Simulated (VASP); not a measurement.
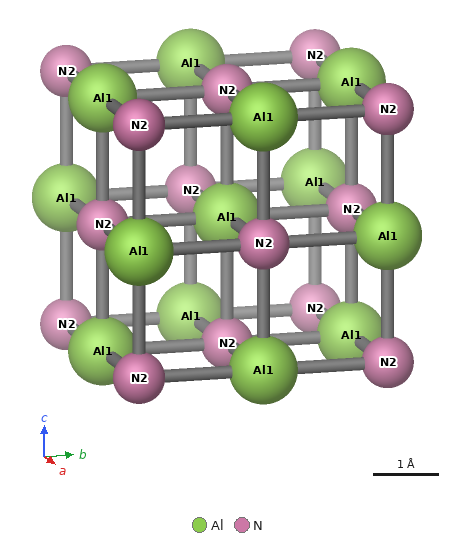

The structure as given in the input (ball-and-stick view of the cell 4 times as large as that of the calculation, set on its symmetry axes, seen slightly off an axis; atoms are numbered from 1 in the order of the input). Near neighbours in the crystal (not all of them lie inside the picture): Al has 6 N at 2.00 Å; N has 6 Al at 2.00 Å.

**AlN: geometry relaxation (part 1 of 2)**

System: AlN (2 atoms in the cell).
Method: Kohn-Sham DFT of a periodic cell, LDA, VASP PAW LDA potentials, recommended, no spin polarisation (VASP 6.6.1).

The structure derives from a Materials Project entry.

**INCAR**
```
SYSTEM = AlN
PREC = Accurate ; ENCUT = 600
EDIFF = 1E-7 ; ISMEAR = 0
SIGMA = 0.02 ; LREAL = .FALSE.
LASPH = .TRUE. ; NELM = 100
ALGO = Normal ; ISIF = 3
LWAVE = .FALSE. ; LCHARG = .FALSE.
GGA = CA ; IBRION = 2
NSW = 100 ; EDIFFG = -0.005
```

**KPOINTS**
```
regular mesh
0
G
  10 10 10
  0 0 0
```

**POSCAR**
```
AlN
1.0
    0.0000000000      2.0045009213      2.0045009213
    2.0045009213      0.0000000000      2.0045009213
    2.0045009213      2.0045009213      0.0000000000
Al N
1 1
Direct
    0.5000000000      0.5000000000      0.5000000000
    0.0000000000      0.0000000000      0.0000000000
```

Run as:
```bash
cat potpaw_LDA.64/Al/POTCAR potpaw_LDA.64/N/POTCAR > POTCAR
mpirun -np 1 vasp_std > vasp.out
```

**OSZICAR**
```
N       E                     dE             d eps       ncg     rms          rms(c)
DAV:   1     0.108062703351E+02    0.10806E+02   -0.46678E+03   768   0.105E+03
DAV:   2    -0.178498796537E+02   -0.28656E+02   -0.27118E+02  1104   0.127E+02
DAV:   3    -0.181334400878E+02   -0.28356E+00   -0.28356E+00   880   0.165E+01
DAV:   4    -0.181339244972E+02   -0.48441E-03   -0.48441E-03  1104   0.684E-01
DAV:   5    -0.181339248437E+02   -0.34658E-06   -0.34658E-06   912   0.147E-02    0.778E+00
DAV:   6    -0.162914665443E+02    0.18425E+01   -0.94503E+00   752   0.205E+01    0.284E+00
DAV:   7    -0.162503129968E+02    0.41154E-01   -0.10965E-01   960   0.298E+00    0.169E+00
DAV:   8    -0.162312174209E+02    0.19096E-01   -0.11574E-02   784   0.132E+00    0.195E-01
DAV:   9    -0.162311871389E+02    0.30282E-04   -0.15486E-04  1120   0.954E-02    0.137E-01
DAV:  10    -0.162311865020E+02    0.63693E-06   -0.61115E-06   808   0.273E-02    0.167E-02
DAV:  11    -0.162311863998E+02    0.10222E-06   -0.22801E-07   968   0.362E-03    0.331E-03
DAV:  12    -0.162311863962E+02    0.35224E-08   -0.11513E-08   432   0.889E-04
   1 F= -.16231186E+02 E0= -.16231186E+02  d E =-.162312E+02
       N       E                     dE             d eps       ncg     rms          rms(c)
DAV:   1    -0.162321205594E+02   -0.93416E-03   -0.26630E-02   792   0.167E+00    0.215E-01
DAV:   2    -0.162312118704E+02    0.90869E-03   -0.47523E-03   808   0.490E-01    0.489E-02
DAV:   3    -0.162311905349E+02    0.21336E-04   -0.68414E-05   928   0.853E-02    0.189E-02
DAV:   4    -0.162311817314E+02    0.88034E-05   -0.32885E-06   768   0.153E-02    0.692E-03
DAV:   5    -0.162311810624E+02    0.66900E-06   -0.43949E-07   840   0.555E-03    0.356E-03
DAV:   6    -0.162311810583E+02    0.41323E-08   -0.15666E-09   376   0.463E-04
   2 F= -.16231181E+02 E0= -.16231181E+02  d E =0.533792E-05
       N       E                     dE             d eps       ncg     rms          rms(c)
DAV:   1    -0.162315852515E+02   -0.40419E-03   -0.67754E-03   792   0.845E-01    0.109E-01
DAV:   2    -0.162313541552E+02    0.23110E-03   -0.12015E-03   816   0.247E-01    0.248E-02
DAV:   3    -0.162313487432E+02    0.54120E-05   -0.17692E-05   928   0.433E-02    0.960E-03
DAV:   4    -0.162313465588E+02    0.21844E-05   -0.83893E-07   768   0.776E-03    0.354E-03
DAV:   5    -0.162313464058E+02    0.15305E-06   -0.10988E-07   496   0.281E-03    0.168E-03
DAV:   6    -0.162313464053E+02    0.43860E-09   -0.22329E-09   376   0.521E-04
   3 F= -.16231346E+02 E0= -.16231346E+02  d E =-.160009E-03
```

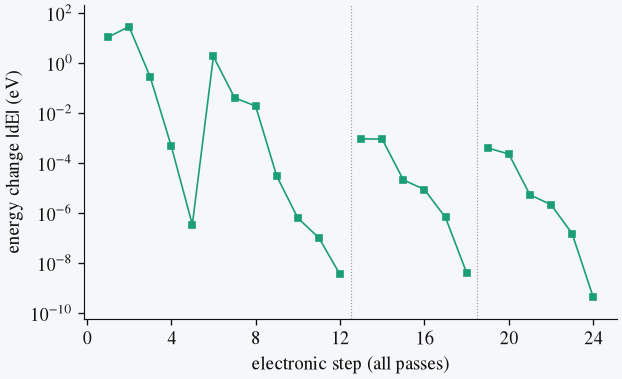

Convergence of the self-consistent field: energy change |dE| against the electronic step. Each stretch between dotted lines is the SCF of one geometry step of a relaxation. The 3 ionic steps take 6 to 12 electronic steps each. The density is held fixed in the first few steps, and dE rises again when its update begins.

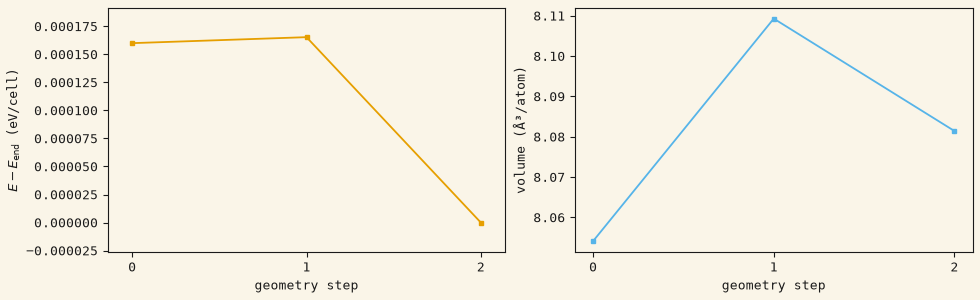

Progress of the relaxation, step by step (steps are counted from 0). No atom moves by more than 0.005 Å relative to the cell. The volume changes by +0.3 %, with a = b = c 4.009 → 4.014 Å (+0.1 %). The space group stays Fm-3m (No. 225). After 2 geometry steps the energy has fallen by 0.2 meV per cell of the calculation. All forces vanish by symmetry, so only the cell relaxes.

**Parts of OUTCAR**
```
SYSTEM = AlN
   PREC = Accurate
   ENCUT = 600
   EDIFF = 1E-7
   ISMEAR = 0
   LREAL = .FALSE.
   LASPH = .TRUE.
   NELM = 100
   ISIF = 3
   GGA = CA
   IBRION = 2
   NSW = 100
   EDIFFG = -0.005

 ion  position               nearest neighbor table
   1  0.500  0.500  0.500-   2 2.00   2 2.00   2 2.00   2 2.00   2 2.00   2 2.00
   2  0.000  0.000  0.000-   1 2.00   1 2.00   1 2.00   1 2.00   1 2.00   1 2.00

  LATTYP: Found a face centered cubic cell.
 ALAT       =     4.0090018426

  Lattice vectors:

 A1 = (   0.0000000000,   2.0045009213,   2.0045009213)
 A2 = (   2.0045009213,   0.0000000000,   2.0045009213)
 A3 = (   2.0045009213,   2.0045009213,   0.0000000000)

Analysis of symmetry for initial positions (statically):
=====================================================================
 Subroutine PRICEL returns:
 Original cell was already a primitive cell.

 Routine SETGRP: Setting up the symmetry group for a
 face centered cubic supercell.

 Subroutine GETGRP returns: Found 48 space group operations
 (whereof 48 operations were pure point group operations)
 out of a pool of 48 trial point group operations.

The static configuration has the point symmetry O_h .

Analysis of symmetry for dynamics (positions and initial velocities):
=====================================================================
 Subroutine PRICEL returns:
 Original cell was already a primitive cell.

 Routine SETGRP: Setting up the symmetry group for a
 face centered cubic supercell.

 Subroutine GETGRP returns: Found 48 space group operations
 (whereof 48 operations were pure point group operations)
 out of a pool of 48 trial point group operations.

The dynamic configuration has the point symmetry O_h .

 Subroutine INISYM returns: Found 48 space group operations
 (whereof 48 operations are pure point group operations),
 and found     1 'primitive' translations

----------------------------------------------------------------------------------------

                                     Primitive cell

  volume of cell :      16.1083

  direct lattice vectors                    reciprocal lattice vectors
     0.000000000  2.004500921  2.004500921    -0.249438648  0.249438648  0.249438648
     2.004500921  0.000000000  2.004500921     0.249438648 -0.249438648  0.249438648
     2.004500921  2.004500921  0.000000000     0.249438648  0.249438648 -0.249438648

  length of vectors
     2.834792389  2.834792389  2.834792389     0.432040412  0.432040412  0.432040412

  position of ions in fractional coordinates (direct lattice)
     0.500000000  0.500000000  0.500000000
     0.000000000  0.000000000  0.000000000

  ion indices of the primitive-cell ions
   primitive index   ion index
                 1           1
                 2           2

----------------------------------------------------------------------------------------

 KPOINTS: regular mesh

Automatic generation of k-mesh.
 Grid dimensions read from file:
 generate k-points for:   10   10   10

 Generating k-lattice:

  Cartesian coordinates                     Fractional coordinates (reciprocal lattice)
    -0.024943865  0.024943865  0.024943865     0.100000000  0.000000000  0.000000000
     0.024943865 -0.024943865  0.024943865     0.000000000  0.100000000  0.000000000
     0.024943865  0.024943865 -0.024943865     0.000000000  0.000000000  0.100000000

  Length of vectors
     0.043204041  0.043204041  0.043204041

  Shift w.r.t. Gamma in fractional coordinates (k-lattice)
     0.000000000  0.000000000  0.000000000

 Subroutine IBZKPT returns following result:
 ===========================================

 Found     47 irreducible k-points:

 Following reciprocal coordinates:
            Coordinates               Weight
  0.000000  0.000000  0.000000      1.000000
  0.100000  0.000000  0.000000      8.000000
  0.200000  0.000000  0.000000      8.000000
  0.300000  0.000000  0.000000      8.000000
  0.400000  0.000000  0.000000      8.000000
  0.500000  0.000000  0.000000      4.000000
  0.100000  0.100000  0.000000      6.000000
  0.200000  0.100000  0.000000     24.000000
  0.300000  0.100000  0.000000     24.000000
  0.400000  0.100000  0.000000     24.000000
  0.500000  0.100000  0.000000     24.000000
 -0.400000  0.100000  0.000000     24.000000
 -0.300000  0.100000  0.000000     24.000000
 -0.200000  0.100000  0.000000     24.000000
 -0.100000  0.100000  0.000000     12.000000
  0.200000  0.200000  0.000000      6.000000
  0.300000  0.200000  0.000000     24.000000
  0.400000  0.200000  0.000000     24.000000
  0.500000  0.200000  0.000000     24.000000
 -0.400000  0.200000  0.000000     24.000000
 -0.300000  0.200000  0.000000     24.000000
 -0.200000  0.200000  0.000000     12.000000
  0.300000  0.300000  0.000000      6.000000
  0.400000  0.300000  0.000000     24.000000
 [... further k-points ...]
   k-points           NKPTS =     47   k-points in BZ     NKDIM =     47   number of bands    NBANDS=      8
   number of dos      NEDOS =    301   number of ions     NIONS =      2
   total plane-waves  NPLWV =  13824
   dimension x,y,z NGX =    24 NGY =   24 NGZ =   24
   dimension x,y,z NGXF=    48 NGYF=   48 NGZF=   48
   ions per type =               1   1
   NGX,Y,Z   is equivalent  to a cutoff of  14.07, 14.07, 14.07 a.u.
   NGXF,Y,Z  is equivalent  to a cutoff of  28.15, 28.15, 28.15 a.u.
 SYSTEM =  AlN
   PREC   = accura    normal or accurate (medium, high low for compatibility)
   ISTART =      0    job   : 0-new  1-cont  2-samecut
   ICHARG =      2    charge: 1-file 2-atom 10-const
   ISPIN  =      1    spin polarized calculation?
   LNONCOLLINEAR =      F non collinear calculations
   LSORBIT =      F    spin-orbit coupling
   LASPH  =      T    aspherical Exc in radial PAW
   ENCUT  =  600.0 eV  44.10 Ry    6.64 a.u.   5.66  5.66  5.66*2*pi/ulx,y,z
   NELM   =    100;   NELMIN=  2; NELMDL= -5     # of ELM steps
   EDIFF  = 0.1E-06   stopping-criterion for ELM
   LREAL  =      F    real-space projection
   EDIFFG = -.5E-02   stopping-criterion for IOM
   NSW    =    100    number of steps for IOM
   IBRION =      2    ionic relax: 0-MD 1-quasi-New 2-CG
   NFREE  =      1    steps in history (QN), initial steepest desc. (CG)
   ISIF   =      3    stress and relaxation
   ISYM   =      2    0-nonsym 1-usesym 2-fastsym
   POTIM  = 0.5000    time-step for ionic-motion
   TEBEG  =    0.0;   TEEND  =   0.0 temperature during run
   PSTRESS=    0.0 pullay stress
   NELECT =       8.0000    total number of electrons
   NUPDOWN=      -1.0000    fix difference up-down
   EMIN   =  10.00;   EMAX   =-10.00  energy-range for DOS
   EFERMI =   0.00;   METHOD = LEGACY
   ISMEAR =     0;   SIGMA  =   0.02  broadening in eV -4-tet -1-fermi 0-gaus
   EFERMI_NEDOS =   21; number of points for ismear=-14 and -15
   IALGO  =     38    algorithm
   IMIX   =      4    mixing-type and parameters
     AMIX     =   0.40;   BMIX     =  1.00
     AMIX_MAG =   1.60;   BMIX_MAG =  1.00
  volume/ion in A,a.u.               =       8.05        54.35
  Fermi-wavevector in a.u.,A,eV,Ry     =   1.296448  2.449932 22.868379  1.680778
  Thomas-Fermi vector in A             =   2.427904
   LORBIT       =      0    0 simple, 1 ext, 2 COOP (PROOUT), +10 PAW based schemes
   GGA     = CA    functional components
   LHFCALC =     F    Hartree Fock is set to
   AEXX    =    0.0000 exact exchange contribution
   IVDW    =     0    specifies the selected vdW correction
   LEPSILON=     F    determine dielectric tensor
   LRPA    =     F    only Hartree local field effects (RPA)
 conjugate gradient relaxation of ions
 non-spin polarized calculation
 Gauss-broadening in eV      SIGMA  =   0.02
  energy-cutoff  :      600.00
  volume of cell :       16.11
```

Time and hardware: the LDA cell relaxation behind this (2 atoms in its input) needed 5.3 s on one MPI rank of Intel Xeon Platinum 8559C (Emerald Rapids). The host was shared, so the time is rough.
